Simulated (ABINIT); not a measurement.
# Band structure of CaO

Lime (CaO), cubic, space group Fm3̄m (No. 225); a = 4.813 Å. These bands were taken from a PBE calculation by ABINIT (a plane-wave cutoff of 980 eV). Dots are the computed points. Zero is the top of the valence band.

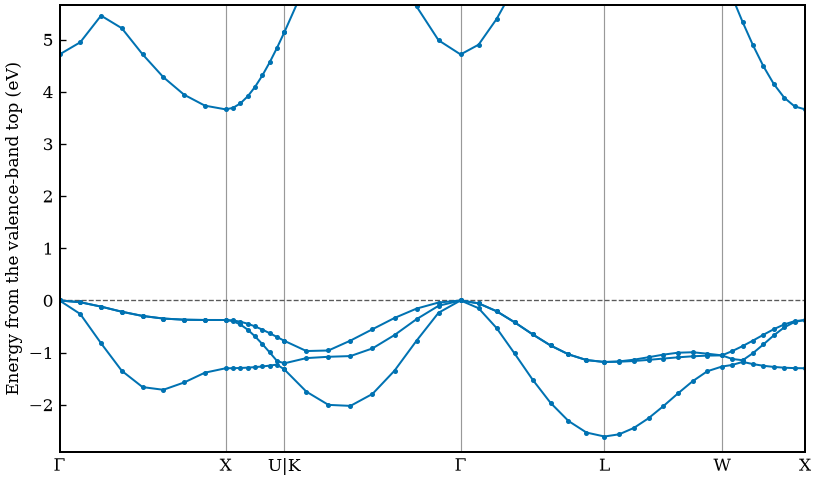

On the lines shown, the highest filled state is at Γ, the lowest empty one at X. The gap between them is 3.66 eV and indirect; the smallest vertical gap is 4.04 eV, at X. The top valence bands (3 of them) reach down to −2.6 eV. Gaps from PBE tend to fall short of measured ones, often by a third or more.

| point | highest filled (eV) | lowest empty (eV) | difference (eV) |
| --- | --- | --- | --- |
| Γ | 0.00 | 4.71 | 4.71 |
| X | −0.37 | 3.66 | 4.04 |
| U | −0.77 | 5.14 | 5.91 |
| K | −0.77 | 5.14 | 5.91 |
| L | −1.18 | 7.03 | 8.21 |
| W | −1.05 | 6.31 | 7.36 |

Some of these levels lie outside the frame of the plot.

Measured cost of this study's runs, whether or not they are used above (ABINIT, PBE, CaO, 2 atoms, cutoff 36 Ha), all on 8 MPI ranks of Arm Neoverse V1, shared host:

| run | k-mesh | wall time |
| --- | --- | --- |
| SCF | 8×8×8 | 6 s |
| bands | – | 5.3 s |

Each time is that of one step. Some steps read the files of earlier runs, which need not all be listed here.
